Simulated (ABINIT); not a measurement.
# Electron bands of AgBr

AgBr in the cubic space group F4̄3m; a = 6.240 Å. These bands were calculated in ABINIT with the LDA functional (a plane-wave cutoff of 1061 eV). Dots are the computed points. Zero is the top of the valence band.

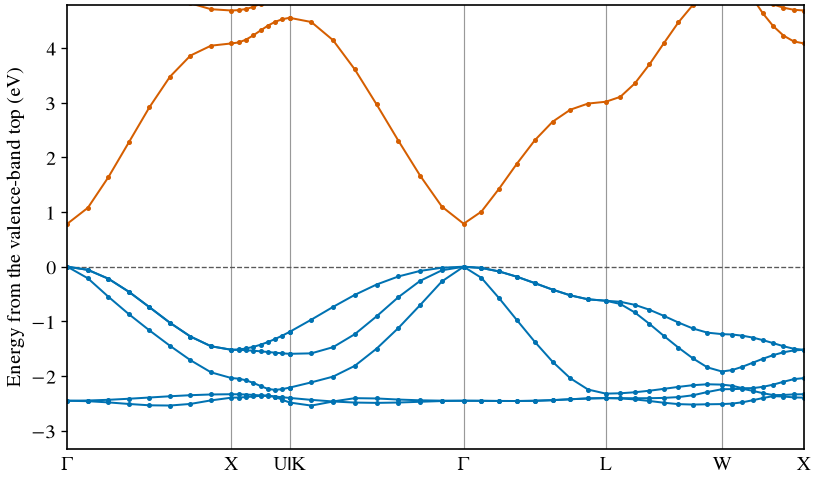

## Exercises

1. Where on the path is the highest filled state?
2. Where does the lowest empty state lie?
3. Is the gap on this path direct, and how large is it?

## Answers

1. At Γ.
2. At Γ.
3. Direct, 0.79 eV.

Gaps from LDA tend to fall short of measured ones, often by a third or more. Spin–orbit coupling isn't included. AgBr normally takes another structure (Fm3̄m).

Measured cost of this study's runs, whether or not they are used above (ABINIT, LDA, AgBr, 2 atoms, cutoff 39 Ha), all on 8 MPI ranks of Arm Neoverse V1, shared host:

| run | k-mesh | wall time |
| --- | --- | --- |
| SCF | 6×6×6 | 9 s |
| bands | – | 12 s |

Each time is that of one step. Some steps read the files of earlier runs, which need not all be listed here.
